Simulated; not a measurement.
# Single-point calculation, with input and output: LaWI

- system: LaWI (Pmmn, 6 atoms in the cell)
- method: DFT, PBE, plane waves, PAW, no spin polarisation

The structure was made by a generator, so it may or may not be a known phase. Figures and captions count atoms from 1; the log counts them from 0 in places.

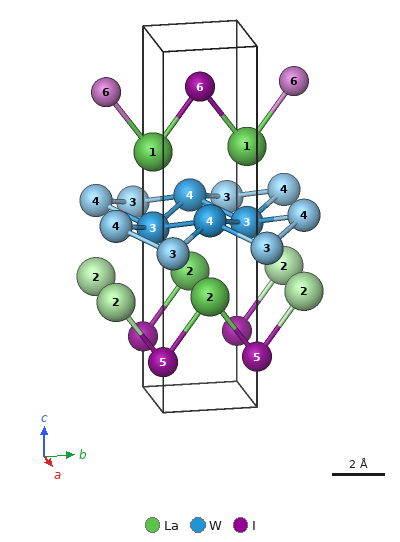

Fig. 1: The structure as given in the input (ball-and-stick view of the cell of the calculation, seen slightly off an axis; neighbours outside the cell are drawn fainter; atoms are numbered from 1 in the order of the input).

**The input**
```yaml
crystal:
  lattice:
    - [3.7034833856, 0.0, 0.0]
    - [0.0, 3.7118985591, 0.0]
    - [0.0, 0.0, 14.5031184904]
  atoms:
    - { symbol: La, position: [0.5, 0.0, 0.6868491087] }
    - { symbol: La, position: [0.0, 0.5, 0.3131508913] }
    - { symbol: W, position: [0.5, 0.0, 0.4759711879] }
    - { symbol: W, position: [0.0, 0.5, 0.5240288121] }
    - { symbol: I, position: [0.0, 0.0, 0.1398844904] }
    - { symbol: I, position: [0.5, 0.5, 0.8601155096] }
basis:
  ecutwfc: 420
kpoints:
  mp_grid: { grid: [5, 5, 2] }
hamiltonian:
  xc: pbe
scf:
  occupations: { method: fermi_dirac, width: 0.01 }
output:
  forces: true
  eigenvalues: true
  stress: true
```

Machine: 1 thread of Intel Xeon (Granite Rapids), 12 GiB of memory available, shared host.

Launched with:
```bash
dft run input.yaml --threads 1 --pin off --max-ram 2560MiB --backend cpu --events-out ev --progress --plain --runs-dir out
```

**What the program printed**
```
Engine: dft, x86_64-unknown-linux-gnu
Pseudopotentials: kind: paw
Pseudopotential: La, paw, valence charge 11, recommended cutoff 420 eV (normal), La.paw
Pseudopotential: W, paw, valence charge 14, recommended cutoff 420 eV (normal), W.paw
Pseudopotential: I, paw, valence charge 17, recommended cutoff 420 eV (normal), I.paw
Functional definition: PBE
  parameter kappa = 0.804
  parameter beta = 0.06672455060314922
  exchange = pbe_x(kappa = kappa, mu = beta*pi^2/3)
  correlation = pbe_c(beta = beta)
Crystal: 6 atoms, lattice volume = 199.374 Å³
Basis set: ecut = 420 eV, 3885 PW (Γ), exchange–correlation on 50×50×200 points (8 copies of the dense FFT grid, shifted against one another)
Bands: 51, of which v1, the nominal top of the filled ones, is band 42 counted from 1 (41 counted from 0)
Symmetry: 8 space group operations
Space group: Pmmn (ITA 59), of the structure as read, at distance tolerance 5.8e-5 Å
k-points: 18 of 50
Non-local potential: La, projectors of the file, l = 0: 3, l = 1: 2, l = 2: 2, l = 3: 3
Non-local potential: W, projectors of the file, l = 0: 3, l = 1: 2, l = 2: 2, l = 3: 1
Non-local potential: I, projectors of the file, l = 0: 2, l = 1: 2, l = 2: 2, l = 3: 2
PAW form: soft (Blöchl's): semilocal exchange-correlation on the pseudo side does not see the compensation charge
PAW one-centre angular grid: La, 590 points (default); XC on 64 Gauss nodes
PAW one-centre angular grid: W, 590 points (default); XC on 64 Gauss nodes
PAW one-centre angular grid: I, 590 points (default); XC on 64 Gauss nodes
Initial density: superposition of atomic densities (neutral atoms: chi_scale 0, normalization atom), corrected by the library's trained network
Initial wavefunctions: pseudopotential atomic-orbital guess
Functional: x = pbe(κ = 0.804, μ = 0.2195149727645171), c = pbe(β = 0.06672455060314922)
SCF iter   1: F=—  HF=-48296.224247 eV  |F-HF|=—  |Δ(HF+E_count)|=         —  Δρ=5.04e-3  dr2=8.30e-2  ethr=1.77e-3  ⟨swp⟩=9.7  Hψ=3813  notcnv=0
preconditioner: auto → LDOS  [insulator: Δε(μ)=0.062 eV  Ē_g=8.434 eV  σ=0.010 eV  W_gap=0.91  n_scr=38 (ndim 8)  ℏωp=17.4 eV  f_vac=0.095  D(μ)=1.38/eV (n_scr^D=4)  ε∞_Penn≈5.3  β→1.0]
SCF iter   2: F=—  HF=-48296.229264 eV  |F-HF|=—  |Δ(HF+E_count)|=   5.02e-3  Δρ=2.57e-3  dr2=7.05e-2  ethr=9.88e-5  ⟨swp⟩=4.5  Hψ=1862  notcnv=0  defer=64
SCF iter   3: F=—  HF=-48296.219822 eV  |F-HF|=—  |Δ(HF+E_count)|=   9.44e-3  Δρ=8.47e-4  dr2=7.25e-3  ethr=8.39e-5  ⟨swp⟩=4.2  Hψ=1341  notcnv=0  defer=64
SCF iter   4: F=—  HF=-48296.218892 eV  |F-HF|=—  |Δ(HF+E_count)|=   9.30e-4  Δρ=3.44e-4  dr2=4.21e-4  ethr=8.63e-6  ⟨swp⟩=3.2  Hψ=1732  notcnv=0  defer=46
automatic band count: iteration 4 solves 50 bands in place of 51: the levels show a gap, and the empty bands left out lie too high to hold charge; the band table lists the bands solved (type scf.n_extra_bands for more)
SCF iter   5: F=—  HF=-48296.218832 eV  |F-HF|=—  |Δ(HF+E_count)|=   6.06e-5  Δρ=8.13e-5  dr2=2.36e-5  ethr=5.01e-7  ⟨swp⟩=2.3  Hψ=1709  notcnv=0  defer=46
SCF iter   6: F=—  HF=-48296.218831 eV  |F-HF|=—  |Δ(HF+E_count)|=   6.73e-7  Δρ=2.44e-5  dr2=1.20e-6  ethr=2.81e-8  ⟨swp⟩=2.0  Hψ=1113  notcnv=0  defer=46
SCF iter   7: F=-48296.218832 eV  HF=-48296.218832 eV  |F-HF|=4.05e-8  |Δ(HF+E_count)|=   4.39e-7  Δρ=5.82e-6  dr2=7.19e-8  ethr=1.19e-10  ⟨swp⟩=13.6  Hψ=5332  notcnv=0
SCF 1 converged in 7 iterations: F = -48296.218832 eV  dr2 = 7.19e-8
  greatest PAW one-centre occupation: 1.000 electrons in one spin orbital (limit 2), on the W atom at site 3 (counted from 0), in its partial waves of l = 0
```

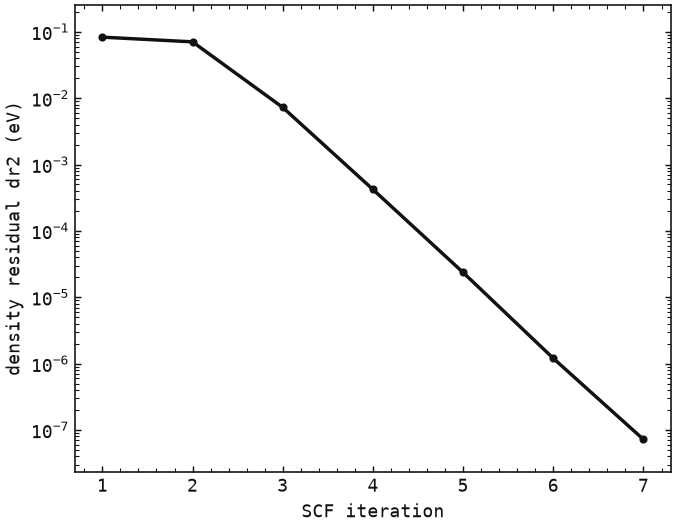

Fig. 2: Convergence of the self-consistent field: density residual dr2 against the SCF iteration. The residual falls at every step.

```
SCF converged after 7 iterations
Free energy (F): -48296.218832 eV
Harris-Foulkes:  -48296.218832 eV  (|F-HF|=4.05e-8)
Internal energy: -48296.218367 eV  (E = F + TS)
E sigma→0 (E₀):  -48296.218599 eV
Entropy (-TS):   -0.000465 eV (-0.077 meV/atom)
Fermi energy:    9.979775 eV
--- Per-component energies (eV) ---
  E_band       = -1255.779789
  E_kinetic    = 1654.796305
  E_local      = -8885.137195  (includes V_loc(G=0)·N_el)
  E_nonlocal   = 15.987767
  E_hartree    = 4096.636737
  E_xc         = -1064.059358
  E_vxc        = -1023.850290  (∫ρ·V_xc dr)
  E_paw        = -37591.283179  (= ΣΔE_a)
  E_vpaw       = -1210.848063  (= ΣTr[D̂ρ^β])
  E_aug_tail   = -0.000145  (compensation charges beyond the density's cutoff)
  E_ewald      = -6523.159300
  E_smearing   = -0.000465  (= −TS)
  E_closure    = -0.000000  (closes the sum)
  Σ components = -48296.218832   (vs F -48296.218832, Δ=0.00e0)
--- Forces (eV/Å), atoms counted from 1 ---
  atom   1  La     0.00000000     0.00000000     0.01379330
  atom   2  La     0.00000000    -0.00000000    -0.01379330
  atom   3  W      0.00000000     0.00000000     0.39643729
  atom   4  W      0.00000000    -0.00000000    -0.39643729
  atom   5  I      0.00000000     0.00000000     0.01449120
  atom   6  I      0.00000000    -0.00000000    -0.01449120
  max |Σ_I F_I| component: 5.38e-17 eV/Å
--- Stress (GPa, compression-positive) ---
       -0.160909       0.000000      -0.000000
        0.000000       0.004615      -0.000000
       -0.000000      -0.000000      -0.274737
  P = ⅓ Tr σ = -0.1437 GPa (-1.437 kbar)
--- Band table (eV; the first three rows and the last of 18) ---
  k-point 0: bands = ["-63.8548", "-63.7227", "-34.8763", "-34.8763", "-34.8717", "-34.8717", "-34.8588", "-34.8588", "-34.8365", "-34.8365", "-34.8309", "-34.8309", "-28.4186", "-28.4172", "-28.0100", "-27.9329", "-27.6531", "-27.6500", "-22.8656", "-22.8589", "-6.8307", "-6.7792", "-6.2534", "-6.2488", "-6.2309", "-6.2263", "-2.8678", "-2.7864", "3.5981", "5.7820", "6.2228", "6.5198", "7.2675", "8.0393", "8.3724", "8.4991", "8.6042", "8.8516", "8.9464", "9.0314", "9.1595", "9.2342", "9.6580", "10.0242", "10.1543", "11.1414", "11.1429", "11.4053", "11.5418", "11.7281"]
  k-point 1: bands = ["-63.8548", "-63.7227", "-34.8763", "-34.8763", "-34.8717", "-34.8717", "-34.8588", "-34.8588", "-34.8365", "-34.8365", "-34.8309", "-34.8309", "-28.4186", "-28.4172", "-28.0100", "-27.9329", "-27.6531", "-27.6500", "-22.8656", "-22.8589", "-6.8300", "-6.7800", "-6.2534", "-6.2488", "-6.2309", "-6.2263", "-2.8579", "-2.7966", "3.6062", "5.7748", "6.0921", "6.6832", "7.2675", "7.9332", "8.4607", "8.5120", "8.6614", "8.8297", "8.8776", "9.1019", "9.1381", "9.1844", "9.7619", "10.0275", "10.0421", "11.1415", "11.1430", "11.3661", "11.5455", "11.7519"]
  k-point 2: bands = ["-63.8420", "-63.7351", "-34.8759", "-34.8758", "-34.8721", "-34.8721", "-34.8587", "-34.8587", "-34.8354", "-34.8354", "-34.8313", "-34.8313", "-28.3891", "-28.3468", "-27.9880", "-27.9711", "-27.7287", "-27.6893", "-22.8390", "-22.8336", "-6.7536", "-6.7245", "-6.5564", "-6.5389", "-6.2261", "-6.2222", "-2.7285", "-2.6644", "4.1705", "6.2218", "6.3477", "6.8420", "7.2109", "7.2705", "7.4325", "8.2043", "8.2077", "8.5430", "9.1767", "9.1942", "9.2333", "9.6131", "9.9439", "10.2685", "10.3994", "10.7734", "11.3378", "11.5915", "11.6638", "11.7599"]
  k-point 17: bands = ["-63.7938", "-63.7812", "-34.8743", "-34.8743", "-34.8726", "-34.8726", "-34.8595", "-34.8595", "-34.8326", "-34.8326", "-34.8306", "-34.8306", "-28.5398", "-28.4809", "-27.9883", "-27.9509", "-27.6432", "-27.5862", "-22.7281", "-22.7275", "-6.9441", "-6.9426", "-6.8975", "-6.8958", "-6.4909", "-6.4852", "-2.0753", "-2.0658", "6.1524", "6.3829", "6.5237", "6.5299", "6.6361", "6.8269", "7.0538", "7.3966", "7.7168", "7.8699", "8.6750", "8.8965", "9.0045", "9.1016", "10.1351", "10.5694", "10.8364", "11.1456", "11.5877", "11.7251", "11.7490", "11.7601"]
```

**Key numbers**

```tsv
quantity	value
outcome	converged
space group (tolerance 0.01 Å)	Pmmn (59)
electrons treated	84
free energy	−48296.2188 eV
Fermi energy	9.980 eV
gap on the k-point mesh	none (metallic)
pressure	−0.14 GPa
largest force (length of the vector)	0.396 eV/Å
wall time	6.3 s
peak memory	0.57 GiB
```

**Notes**

Settings chosen away from the usual ones: kpoints.mp_grid.grid set to [5, 5, 2] (from [10, 10, 4]); scf.occupations.method set to fermi_dirac (from gaussian); scf.occupations.width set to 0.01 (from 0.1). These settings are looser than, or depart from, a standard set-up, so the numbers are not reference values for this system. Spin–orbit coupling is left out, which matters for W.
